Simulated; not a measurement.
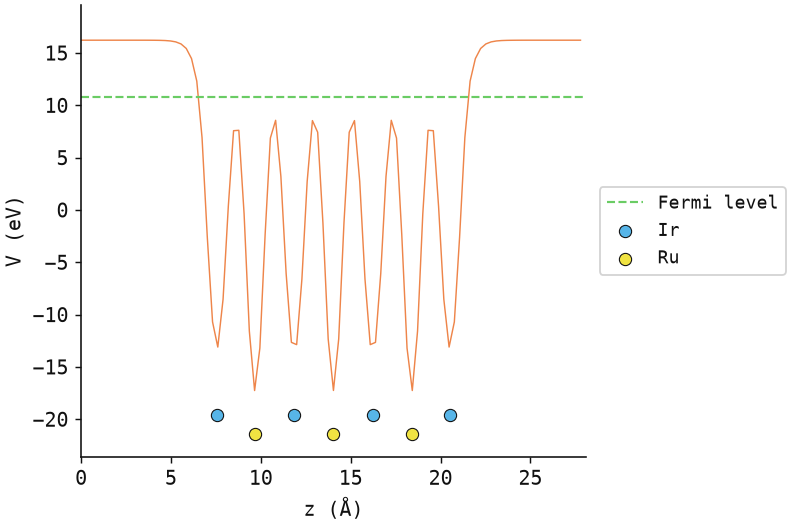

Plane-averaged electrostatic potential energy of an electron across the slab; circles at the bottom mark the heights of the atoms.

The input:

```
crystal:
  lattice:
    - [2.7367211799, 0.0, 0.0]
    - [-1.36836059, 2.3700700649, 0.0]
    - [0.0, 0.0, 28.0770991048]
  atoms:
    - { symbol: Ir, position: [0.0, 0.0, 0.2690021048] }
    - { symbol: Ru, position: [0.6666666667, 0.3333333333, 0.3446993219] }
    - { symbol: Ir, position: [0.0, 0.0, 0.4221911334] }
    - { symbol: Ru, position: [0.6666666667, 0.3333333333, 0.5000000001] }
    - { symbol: Ir, position: [0.0, 0.0, 0.5778088659] }
    - { symbol: Ru, position: [0.6666666667, 0.3333333333, 0.6553006787] }
    - { symbol: Ir, position: [0.0, 0.0, 0.7309978952] }
basis:
  ecutwfc: 420
kpoints:
  mp_grid: { grid: [15, 15, 1] }
  band_path:
    path:
      - [0.5, 0, 0]
      - [0, 0, 0]
      - [0.3333333333333, 0.3333333333333, 0]
      - [0.5, 0, 0]
    npoints: 12
hamiltonian:
  xc: pbe
scf:
  occupations: { method: gaussian, width: 0.1 }
  n_extra_bands: 20
output:
  forces: true
  eigenvalues: true
  populations: true
  fatbands: true
efield:
  axis: 3
  dipole_correction: true
  ramp_width: 0.04
```

Command:
```bash
dft run input.yaml --threads 2 --pin off --max-ram 5632MiB --backend cpu --events-out ev --progress --plain --runs-dir out
```

Q: Read off the work function of each face.

A: The work function is 5.42 eV, the same on both faces. The two vacuum levels agree, so the slab has no net dipole along its normal.

Q: How thick are slab and vacuum?

A: The outermost atoms are 13.0 Å apart, which leaves 15.1 Å of vacuum in a cell 28.1 Å high.

Spin-orbit coupling is left out, which matters for Ir.

Time and hardware: the PBE single point behind this (7 atoms in its input) took 48 s of wall time on 2 threads of Arm Neoverse V2, with a peak memory of 0.75 GiB. The host was shared with other jobs. The program was a development build.
